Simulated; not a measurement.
## Bi_Mg in MgO (Fm-3m), charge −1

How does the lattice of MgO (Fm-3m) respond to Bi_Mg at charge −1, and which states lie at the filling edge? The model is a cell of 54 host atoms with 1 Mg taken out and 1 Bi put in.

Program: an electronic-structure code. Level of theory: plane-wave PAW DFT, r2SCAN; relaxation and single points of a defect supercell at fixed charge in a uniform background. Results are calculated unless marked as measured.

### Step 1. The structure

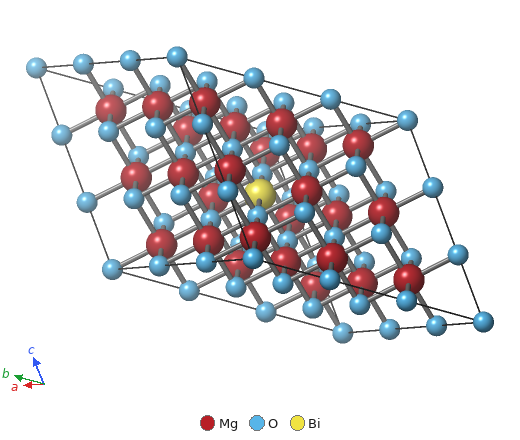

The starting structure, seen from a free direction (magnesium red, oxygen blue, bismuth yellow). Bonds to atoms that aren't drawn are left out. Some periodic images of atoms are drawn too.

The cell holds 54 atoms: 26 Mg, 27 O and 1 Bi. Cell: a = 8.925 Å, b = 8.925 Å, c = 8.925 Å, α = 60.0°, β = 60.0°, γ = 60.0°. It derives from MgO (space group Fm-3m). Nearest the centre at fractional (0.667, 0.667, 0.333): Bi51 at 0.00 Å, O28 at 2.10 Å, O44 at 2.10 Å, O32 at 2.10 Å, O34 at 2.10 Å, O46 at 2.10 Å, O50 at 2.10 Å, Mg9 at 2.98 Å. The cell carries charge −1.

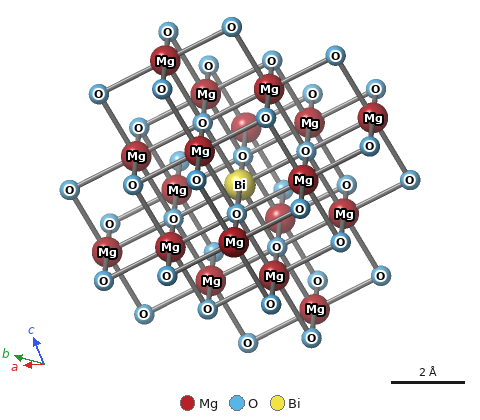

The atoms within 5 Å of the centre.

Known beforehand: the electronic dielectric constant, 3.24, and the static one, 10.37, from a response run on this crystal (DFPT, PBEsol) at that run's own cell.

The cell's shortest repeat is 8.9 Å.

### Step 2. Relaxing the atoms, r2SCAN

Each atom starts 0.05 Å or so off its site in a random direction: a symmetric start keeps its symmetry, and would miss off-centre moves and Jahn–Teller distortions. Forces are taken at one point at (¼, ¼, ¼). The cell holds 1 electron more than the neutral one, with a uniform background that keeps it neutral on the whole.

Input file qm1.relax/input.yaml:

```yaml
crystal:
  lattice:
    - [0.0, 6.31124291, 6.31124291]
    - [6.31124291, 0.0, 6.31124291]
    - [6.31124291, 6.31124291, 0.0]
  atoms:
    - { symbol: Mg, position: [0.0, 0.0, 0.0] }
    - { symbol: O, position: [0.16666667, 0.16666667, 0.16666667] }
    - { symbol: Mg, position: [0.0, 0.0, 0.33333333] }
    - { symbol: O, position: [0.16666667, 0.16666667, 0.5] }
    - { symbol: Mg, position: [0.0, 0.0, 0.66666667] }
    - { symbol: O, position: [0.16666667, 0.16666667, 0.83333333] }
    - { symbol: Mg, position: [0.0, 0.33333333, 0.0] }
    - { symbol: O, position: [0.16666667, 0.5, 0.16666667] }
    - { symbol: Mg, position: [0.0, 0.33333333, 0.33333333] }
    - { symbol: O, position: [0.16666667, 0.5, 0.5] }
    - { symbol: Mg, position: [0.0, 0.33333333, 0.66666667] }
    - { symbol: O, position: [0.16666667, 0.5, 0.83333333] }
    - { symbol: Mg, position: [0.0, 0.66666667, 0.0] }
    - { symbol: O, position: [0.16666667, 0.83333333, 0.16666667] }
    - { symbol: Mg, position: [0.0, 0.66666667, 0.33333333] }
    - { symbol: O, position: [0.16666667, 0.83333333, 0.5] }
    - { symbol: Mg, position: [0.0, 0.66666667, 0.66666667] }
    - { symbol: O, position: [0.16666667, 0.83333333, 0.83333333] }
    - { symbol: Mg, position: [0.33333333, 0.0, 0.0] }
    - { symbol: O, position: [0.5, 0.16666667, 0.16666667] }
    - { symbol: Mg, position: [0.33333333, 0.0, 0.33333333] }
    - { symbol: O, position: [0.5, 0.16666667, 0.5] }
    - { symbol: Mg, position: [0.33333333, 0.0, 0.66666667] }
    - { symbol: O, position: [0.5, 0.16666667, 0.83333333] }
    - { symbol: Mg, position: [0.33333333, 0.33333333, 0.0] }
    - { symbol: O, position: [0.5, 0.5, 0.16666667] }
    - { symbol: Mg, position: [0.33333333, 0.33333333, 0.33333333] }
    - { symbol: O, position: [0.5, 0.5, 0.5] }
    - { symbol: Mg, position: [0.33333333, 0.33333333, 0.66666667] }
    - { symbol: O, position: [0.5, 0.5, 0.83333333] }
    - { symbol: Mg, position: [0.33333333, 0.66666667, 0.0] }
    - { symbol: O, position: [0.5, 0.83333333, 0.16666667] }
    - { symbol: Mg, position: [0.33333333, 0.66666667, 0.33333333] }
    - { symbol: O, position: [0.5, 0.83333333, 0.5] }
    - { symbol: Mg, position: [0.33333333, 0.66666667, 0.66666667] }
    - { symbol: O, position: [0.5, 0.83333333, 0.83333333] }
    - { symbol: Mg, position: [0.66666667, 0.0, 0.0] }
    - { symbol: O, position: [0.83333333, 0.16666667, 0.16666667] }
    - { symbol: Mg, position: [0.66666667, 0.0, 0.33333333] }
    - { symbol: O, position: [0.83333333, 0.16666667, 0.5] }
    - { symbol: Mg, position: [0.66666667, 0.0, 0.66666667] }
    - { symbol: O, position: [0.83333333, 0.16666667, 0.83333333] }
    - { symbol: Mg, position: [0.66666667, 0.33333333, 0.0] }
    - { symbol: O, position: [0.83333333, 0.5, 0.16666667] }
    - { symbol: Mg, position: [0.66666667, 0.33333333, 0.33333333] }
    - { symbol: O, position: [0.83333333, 0.5, 0.5] }
    - { symbol: Mg, position: [0.66666667, 0.33333333, 0.66666667] }
    - { symbol: O, position: [0.83333333, 0.5, 0.83333333] }
    - { symbol: Mg, position: [0.66666667, 0.66666667, 0.0] }
    - { symbol: O, position: [0.83333333, 0.83333333, 0.16666667] }
    - { symbol: Bi, position: [0.66666667, 0.66666667, 0.33333333] }
    - { symbol: O, position: [0.83333333, 0.83333333, 0.5] }
    - { symbol: Mg, position: [0.66666667, 0.66666667, 0.66666667] }
    - { symbol: O, position: [0.83333333, 0.83333333, 0.83333333] }
  host:
    repeats: [3, 3, 3]
    atoms:
      - { symbol: Mg, position: [0.0, 0.0, 0.0] }
      - { symbol: O, position: [0.5, 0.5, 0.5] }
total_charge: -1
basis:
  ecutwfc: 500
  xc_grid: 2
hamiltonian:
  xc: r2scan
  pseudopotentials: { kind: paw, paw: { folder: soft_1 } }
kpoints:
  mp_grid: { grid: [1, 1, 1], shift: [0.25, 0.25, 0.25] }
scf:
  occupations: { method: fixed }
  max_iter: 100
output:
  forces: true
  charged_corrections:
    epsilon: 3.24
    static_epsilon: 10.37
    defect_position: [0.666667, 0.666667, 0.333333]
relax:
  f_tol: 0.02
  max_steps: 80
  random_displacement: { amplitude: 0.05, seed: 8196 }
checkpoint:
  write: "../qm1.relax.run"
  compress: false
  write_wavefunctions: true
  write_every: 100000
```

Started as:

```sh
dft run input.yaml --threads 4 --pin off --max-ram 7536MiB --backend cpu --events-out ev --progress --plain --runs-dir out
```

Numbers of over 12 decimals in the logs are rounded to 6 here.

The log of the run:

```text
[... repeated set-up lines and file paths are left out, and long positions are rounded to six places ...]
Engine: dft, aarch64-unknown-linux-gnu
Pseudopotentials: kind: paw
Pseudopotential: Mg, paw, valence charge 10, recommended cutoff 500 eV (meta_gga), soft_1/Mg.paw
Pseudopotential: O, paw, valence charge 6, recommended cutoff 500 eV (meta_gga), soft_1/O.paw
Pseudopotential: Bi, paw, valence charge 15, recommended cutoff 500 eV (meta_gga), soft_1/Bi.paw
Functional definition: r2SCAN
  parameter k0 = 0.174
  parameter k1 = 0.065
  parameter a1 = 4.9479
  exchange = r2scan_x(k0 = k0, k1 = k1, a1 = a1)
  correlation = r2scan_c
Crystal: 54 atoms, lattice volume = 502.776 Å³
Basis set: ecut = 500 eV, 12675 PW (Γ), exchange–correlation on 144×144×144 points (8 copies of the dense FFT grid, shifted against one another)
Bands: 273, of which v1, the nominal top of the filled ones, is band 219 counted from 1 (218 counted from 0)
Symmetry: 1 space group operations
k-points: 1
Non-local potential: Mg, projectors of the file, l = 0: 3, l = 1: 2, l = 2: 1
Non-local potential: O, projectors of the file, l = 0: 2, l = 1: 2, l = 2: 1
Non-local potential: Bi, projectors of the file, l = 0: 2, l = 1: 2, l = 2: 2, l = 3: 1
PAW form: soft (Blöchl's): semilocal exchange-correlation on the pseudo side does not see the compensation charge
PAW frozen core: Mg, regenerated for the run's functional (the file was generated under x = pbe(κ = 0.804, μ = 0.219515), c = pbe(β = 0.066725))
PAW frozen core: O, regenerated for the run's functional (the file was generated under x = pbe(κ = 0.804, μ = 0.219515), c = pbe(β = 0.066725))
PAW frozen core: Bi, regenerated for the run's functional (the file was generated under x = pbe(κ = 0.804, μ = 0.219515), c = pbe(β = 0.066725))
PAW one-centre angular grid: Mg, 302 points (default); XC on 224 Gauss nodes
PAW one-centre angular grid: O, 302 points (default); XC on 160 Gauss nodes
PAW one-centre angular grid: Bi, 590 points (default); XC on 160 Gauss nodes
Initial density: superposition of atomic densities (chi_scale 0.1, normalization cell, long waves kept (reshape's long-wave potential 0.10 eV rms))
Initial wavefunctions: pseudopotential atomic-orbital guess
Functional: x = r2scan, c = r2scan; τ floored in thin density (d = 2e-4 eV/Å³)
SCF iter   1: F=—  HF=-77902.859450 eV  |F-HF|=—  |Δ(HF+E_count)|=         —  Δρ=7.27e-2  dr2=1.67e1  dr2_τ=2.11e0  ethr=3.10e-3  ⟨swp⟩=4.0  Hψ=790  notcnv=0  defer=50
preconditioner: auto → Resta (q_TF=auto, 2.666 Å⁻¹)  ε∞=3.1  [insulator: Δε(μ)=1.447 eV  Ē_g=16.950 eV  n_scr=168 (ndim 8)  ℏωp=24.5 eV  f_vac=0.000  ε∞_Penn≈3.1]
SCF iter   2: F=—  HF=-77909.291535 eV  |F-HF|=—  |Δ(HF+E_count)|=    6.43e0  Δρ=3.75e-2  dr2=4.81e0  dr2_τ=2.35e-1  ethr=3.10e-3  ⟨swp⟩=2.0  Hψ=490  notcnv=0  defer=50
SCF iter   3: F=—  HF=-77912.402080 eV  |F-HF|=—  |Δ(HF+E_count)|=    3.11e0  Δρ=9.00e-3  dr2=2.22e-1  dr2_τ=2.94e-2  ethr=1.10e-3  ⟨swp⟩=3.0  Hψ=426  notcnv=0  defer=52
SCF iter   4: F=—  HF=-77912.564539 eV  |F-HF|=—  |Δ(HF+E_count)|=   1.62e-1  Δρ=3.29e-3  dr2=4.42e-2  dr2_τ=5.72e-3  ethr=5.07e-5  ⟨swp⟩=2.0  Hψ=405  notcnv=0  defer=51
SCF iter   5: F=—  HF=-77912.561494 eV  |F-HF|=—  |Δ(HF+E_count)|=   3.04e-3  Δρ=7.80e-4  dr2=1.69e-3  dr2_τ=1.96e-4  ethr=1.01e-5  ⟨swp⟩=3.0  Hψ=345  notcnv=0  defer=52
SCF iter   6: F=—  HF=-77912.564110 eV  |F-HF|=—  |Δ(HF+E_count)|=   2.62e-3  Δρ=2.36e-4  dr2=1.93e-4  dr2_τ=2.30e-5  ethr=3.87e-7  ⟨swp⟩=2.0  Hψ=344  notcnv=0  defer=52
SCF iter   7: F=—  HF=-77912.564209 eV  |F-HF|=—  |Δ(HF+E_count)|=   9.90e-5  Δρ=8.05e-5  dr2=2.07e-5  dr2_τ=3.33e-6  ethr=4.42e-8  ⟨swp⟩=2.0  Hψ=337  notcnv=0  defer=52
SCF iter   8: F=-77912.564217 eV  HF=-77912.564216 eV  |F-HF|=5.03e-7  |Δ(HF+E_count)|=   7.57e-6  Δρ=1.75e-5  dr2=9.28e-7  dr2_τ=1.14e-7  ethr=2.28e-9  ⟨swp⟩=4.0  Hψ=799  notcnv=0
SCF 1 converged in 8 iterations: F = -77912.564217 eV  dr2 = 9.28e-7
  greatest PAW one-centre occupation: 1.000 electrons in one spin orbital (limit 2), on the Mg atom at site 28 (counted from 0), in its partial waves of l = 0
relax step   1: F+E_penalty+E_count = -77912.56421666 eV  Δ(F+E_penalty+E_count) = +0.000e0 eV  max|allowed force component| = 4.090e0 eV/Å  Δτ_max = 0.0000 Å  (8 SCF iters, dr2 threshold 1.00e-5 eV, accepted)
[... the SCF cycles and remarks between the steps are left out from here to the last step ...]
relax step   2: F+E_penalty+E_count = -77915.05585104 eV  Δ(F+E_penalty+E_count) = -2.492e0 eV  max|allowed force component| = 1.581e0 eV/Å  Δτ_max = 0.1516 Å  (7 SCF iters, dr2 threshold 1.00e-4 eV, accepted)
relax step   3: F+E_penalty+E_count = -77916.39597766 eV  Δ(F+E_penalty+E_count) = -1.340e0 eV  max|allowed force component| = 7.019e-1 eV/Å  Δτ_max = 0.2000 Å  (7 SCF iters, dr2 threshold 1.00e-4 eV, accepted)
relax step   4: F+E_penalty+E_count = -77916.59007766 eV  Δ(F+E_penalty+E_count) = -1.941e-1 eV  max|allowed force component| = 7.318e-1 eV/Å  Δτ_max = 0.0491 Å  (6 SCF iters, dr2 threshold 7.36e-5 eV, accepted)
relax step   5: F+E_penalty+E_count = -77915.96350902 eV  Δ(F+E_penalty+E_count) = +6.266e-1 eV  max|allowed force component| = 1.569e0 eV/Å  Δτ_max = 0.1787 Å  (6 SCF iters, dr2 threshold 1.00e-4 eV, rejected (line search))
relax step   6: F+E_penalty+E_count = -77916.66114202 eV  Δ(F+E_penalty+E_count) = -7.106e-2 eV  max|allowed force component| = 2.124e-1 eV/Å  Δτ_max = 0.0446 Å  (9 SCF iters, accepted)
relax step   7: F+E_penalty+E_count = -77916.67370333 eV  Δ(F+E_penalty+E_count) = -1.256e-2 eV  max|allowed force component| = 5.188e-2 eV/Å  Δτ_max = 0.0196 Å  (5 SCF iters, dr2 threshold 3.80e-6 eV, accepted)
SCF iter   1: F=—  HF=-77916.674426 eV  |F-HF|=—  |Δ(HF+E_count)|=         —  Δρ=3.39e-4  dr2=3.12e-4  dr2_τ=6.08e-3  ethr=5.99e-7  ⟨swp⟩=5.0  Hψ=518  notcnv=0  defer=52
SCF iter   2: F=—  HF=-77916.674432 eV  |F-HF|=—  |Δ(HF+E_count)|=   5.41e-6  Δρ=1.83e-4  dr2=9.28e-5  dr2_τ=1.05e-5  ethr=7.13e-8  ⟨swp⟩=2.0  Hψ=404  notcnv=0  defer=52
SCF iter   3: F=—  HF=-77916.675006 eV  |F-HF|=—  |Δ(HF+E_count)|=   5.74e-4  Δρ=7.57e-5  dr2=2.08e-5  dr2_τ=3.48e-6  ethr=2.12e-8  ⟨swp⟩=2.0  Hψ=446  notcnv=0  defer=46
SCF iter   4: F=—  HF=-77916.675006 eV  |F-HF|=—  |Δ(HF+E_count)|=   2.35e-7  Δρ=1.83e-5  dr2=8.28e-7  dr2_τ=1.50e-7  ethr=4.76e-9  ⟨swp⟩=2.0  Hψ=333  notcnv=0  defer=46
SCF iter   5: F=—  HF=-77916.675007 eV  |F-HF|=—  |Δ(HF+E_count)|=   5.70e-7  Δρ=8.45e-6  dr2=1.83e-7  dr2_τ=1.68e-8  ethr=1.89e-10  ⟨swp⟩=2.0  Hψ=342  notcnv=0  defer=46
SCF iter   6: F=-77916.675007 eV  HF=-77916.675007 eV  |F-HF|=8.75e-9  |Δ(HF+E_count)|=   1.43e-7  Δρ=2.13e-6  dr2=1.62e-8  dr2_τ=2.26e-9  ethr=2.28e-11  ⟨swp⟩=4.0  Hψ=830  notcnv=0
SCF 8 converged in 6 iterations: F = -77916.675007 eV  dr2 = 1.62e-8
relax step   8: F+E_penalty+E_count = -77916.67500677 eV  Δ(F+E_penalty+E_count) = -1.303e-3 eV  max|allowed force component| = 1.899e-2 eV/Å  Δτ_max = 0.0060 Å  (6 SCF iters, accepted)
NSCF: frozen V_eff on 1 k-points
the band table was solved once a step of the walk had ended and its energy, with any forces and stress, was formed, with the checks that follow a solve (1123 applications of the Hamiltonian). They found nothing against the state; [...]
iter 1 solved again at ethr=3.67e-12 eV; its pass at ethr=3.10e-3 eV (dr2=1.61e-8 eV) is discarded
SCF iter   1: F=—  HF=-77916.675007 eV  |F-HF|=—  |Δ(HF+E_count)|=         —  Δρ=2.13e-6  dr2=1.61e-8  dr2_τ=2.26e-9  ethr=3.67e-12  ⟨swp⟩=1.0  Hψ=758  notcnv=0
SCF iter   2: F=-77916.675007 eV  HF=-77916.675007 eV  |F-HF|=6.55e-10  |Δ(HF+E_count)|=   1.57e-9  Δρ=6.04e-7  dr2=1.24e-9  dr2_τ=3.88e-10  ethr=3.67e-12  ⟨swp⟩=3.0  Hψ=611  notcnv=0
SCF 9 converged in 2 iterations: F = -77916.675007 eV  dr2 = 1.24e-9
NSCF: frozen V_eff on 1 k-points
the band table was solved once a step of the walk had ended and its energy, with any forces and stress, was formed, with the checks that follow a solve (798 applications of the Hamiltonian). They found nothing against the state; [...]
SCF converged after 2 iterations
Free energy (F): -77916.675007 eV
Harris-Foulkes:  -77916.675007 eV  (|F-HF|=6.55e-10)
Internal energy: -77916.675007 eV  (E = F + TS)
E sigma→0 (E₀):  -77916.675007 eV
Fermi energy:    13.225591 eV
--- Per-component energies (eV) ---
  E_band       = -7977.600640
  E_kinetic    = 6831.151919
  E_local      = -44948.017465  (includes V_loc(G=0)·N_el)
  E_nonlocal   = 6880.882786
  E_hartree    = 14999.457539
  E_xc         = -2799.529061
  E_vxc        = -3970.064878  (∫ρ·V_xc dr)
  E_paw        = -23050.799441  (= ΣΔE_a)
  E_vpaw       = -3022.983283  (= ΣTr[D̂ρ^β])
  E_aug_tail   = 0.007746  (compensation charges beyond the density's cutoff)
  E_vtau       = 252.507402  (kinetic-family band-sum trace: ∫τ·v_τ [+ j·A + Jᵃ·Aᵃ] dr)
  E_ewald      = -35829.160572
  E_core_change = -0.668458  (= ΣΔE_core)
  E_smearing   = -0.000000  (= −TS)
  E_closure    = 0.000000  (closes the sum)
  E_deformation_potential = -18.878592  (in the stress; not in F)
  Σ components = -77916.675007   (vs F -77916.675007, Δ=0.00e0)
--- Forces (eV/Å), atoms counted from 1 ---
  atom   1  Mg    -0.00735534    -0.00592039     0.00313314
  atom   2  O      0.00156590    -0.00271504     0.00042070
  [... 25 atoms left out ...]
  atom  28  O     -0.01899798    -0.00251435     0.01050317
  [... 3 atoms left out ...]
  atom  32  O      0.00395496    -0.00951806    -0.00157848
  [... 1 atom left out ...]
  atom  34  O     -0.00428394    -0.00823053     0.00297646
  atom  35  Mg     0.00367469    -0.00218689     0.00110363
  [... 8 atoms left out ...]
  atom  44  O      0.00495714     0.00018746    -0.01345486
  [... 1 atom left out ...]
  atom  46  O     -0.01391172     0.00007473     0.00043982
  atom  47  Mg     0.00568823     0.00406547     0.00102157
  [... 2 atoms left out ...]
  atom  50  O      0.01269708     0.01301997    -0.00760961
  atom  51  Bi     0.00132295     0.00669196    -0.00920924
  [... 1 atom left out ...]
  atom  53  Mg    -0.00017483     0.00148838     0.00480199
  [... 1 atom left out ...]
  max |Σ_I F_I| component: 1.67e-2 eV/Å
--- Charged-cell corrections in eV (Makov–Payne, q = -1.000 e, ε = 10.370) ---
  F (periodic)     = -77916.675007  (uncorrected; the corrections below are reported, never added to it)
  E_corr1          = +0.252188  (monopole, q²α_M/2εL)
  F Makov-Payne    = -77916.422819  (F + E_corr1; no measured alignment; for a localised charge, not one spread in a band: unchecked)
  no potential alignment in this run, which stands beside a crystal: run the host's input off dft write-host-input, and read the two finished runs by dft place-levels (neither reads a slab, a wire or a sheet, whose cell leaves a vacuum)
--- Band table (eV) ---
  k-point 0: bands = ["-67.0064", "-67.0047", "-67.0045", "-67.0034", [... 265 left out ...] "21.8718", "21.8778", "21.9727", "22.1581"]
--- Relaxed structure (8 steps of the walk, 7 accepted, 0 SCFs on fresh bases) ---
  F+E_penalty+E_count = -77916.67500677 eV   max|allowed force component| = 1.899e-2 eV/Å
  atoms:
    - { symbol: Mg, position: [0.004614, 0.003691, -0.005182] }
    - { symbol: O, position: [0.167115, 0.165924, 0.166369] }
    [... 25 atoms left out ...]
    - { symbol: O, position: [0.479551, 0.479738, 0.542284] }
    [... 3 atoms left out ...]
    - { symbol: O, position: [0.481136, 0.873998, 0.146553] }
    [... 1 atom left out ...]
    - { symbol: O, position: [0.459116, 0.852760, 0.521138] }
    - { symbol: Mg, position: [0.325856, 0.666311, 0.675091] }
    [... 8 atoms left out ...]
    - { symbol: O, position: [0.875791, 0.480197, 0.145714] }
    [... 1 atom left out ...]
    - { symbol: O, position: [0.853574, 0.458843, 0.520613] }
    - { symbol: Mg, position: [0.667031, 0.325185, 0.674831] }
    [... 2 atoms left out ...]
    - { symbol: O, position: [0.855003, 0.853604, 0.123875] }
    - { symbol: Bi, position: [0.667799, 0.666790, 0.333356] }
    [... 1 atom left out ...]
    - { symbol: Mg, position: [0.666645, 0.665969, 0.665121] }
    [... 1 atom left out ...]
```

Run time: 1.8 min. Hardware: 4 threads of Arm Neoverse V1, shared host; peak memory 1.5 GiB.

The steps of the relaxation:

```csv
step,energy less that of the first step (eV),largest force component (eV/Å)
1,0.0000,4.0896
2,-2.4916,1.5808
3,-3.8318,0.7019
4,-4.0259,0.7318
5,-3.3993,1.5689
6,-4.0969,0.2124
7,-4.1095,0.0519
8,-4.1108,0.0190
```

Relaxation step 5 was tried and not accepted.

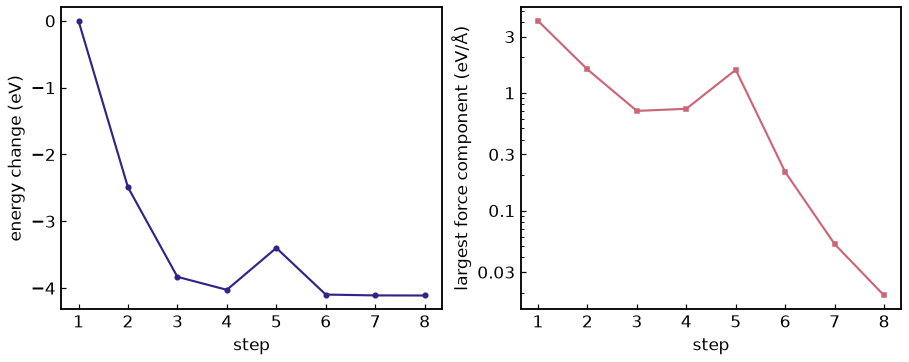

Energy and largest force along the relaxation.

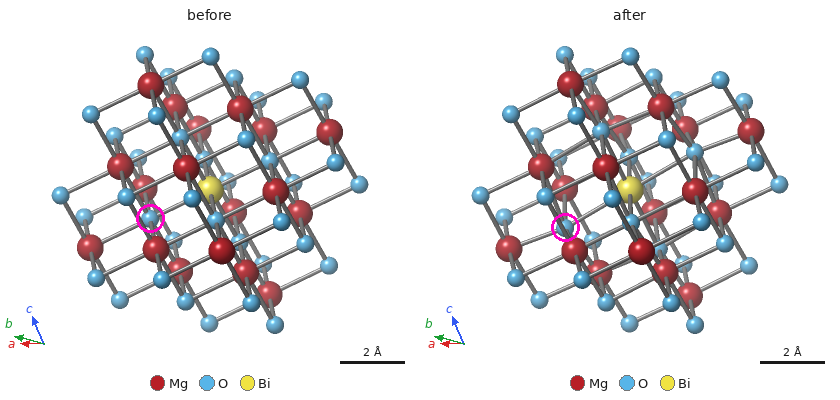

Before and after: the atoms that start within 5 Å of the centre. O50, which moves most, is ringed if it is among them.

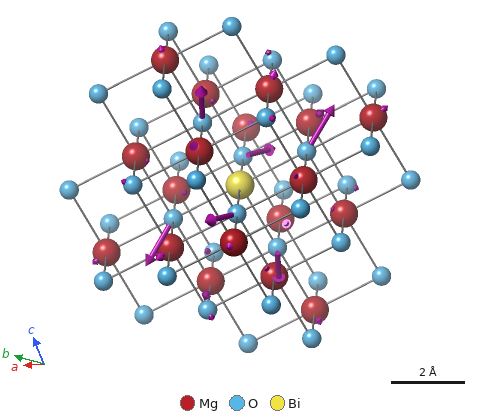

Displacements in the relaxation from the typed sites near the centre, exaggerated, the mean shift taken out; the longest in the cell stands for 0.33 Å.

The atoms that moved most (Å, from the sites as typed, ahead of the random displacement, the mean shift of all atoms taken out):

```csv
atom,dx,dy,dz,length
O50,-0.142,-0.139,0.261,0.328
O28,0.139,0.132,-0.261,0.324
O44,-0.257,0.130,0.139,0.320
O34,0.256,-0.130,-0.139,0.319
O46,-0.129,0.253,-0.136,0.314
O32,0.130,-0.251,0.134,0.313
Mg13,-0.052,-0.001,0.053,0.075
Mg35,0.051,0.001,-0.053,0.074
```

The largest force component ends at 0.0190 eV/Å, within the tolerance of 0.02 eV/Å. The energy fell by 4.11 eV, counted from the randomly displaced start.

Neighbours of Bi51 at the end:

```csv
atom,distance (Å)
O46,2.362
O32,2.364
O34,2.367
O50,2.369
O44,2.369
O28,2.376
Mg39,2.948
Mg15,2.949
Mg53,2.952
Mg45,2.954
Mg33,2.956
Mg49,2.956
```

(Continued in part 2 of 2.)

[Logs are printed without paths, hosts, clocks, repeated set-up lines and the standing remarks that a program may print on its own settings, such as how far it seeks lower states.]

[Hosts, paths, dates, database ids (printed as entryN), source tags and the programs' standing remarks are cut or masked in the printed files.]

[A defect's name tells the site on which it was built; relaxed atoms can leave that site.]

[For some hosts the program warned that the k-mesh of the response run may be too coarse for force constants and the static dielectric constant; such warnings are not shown here.]
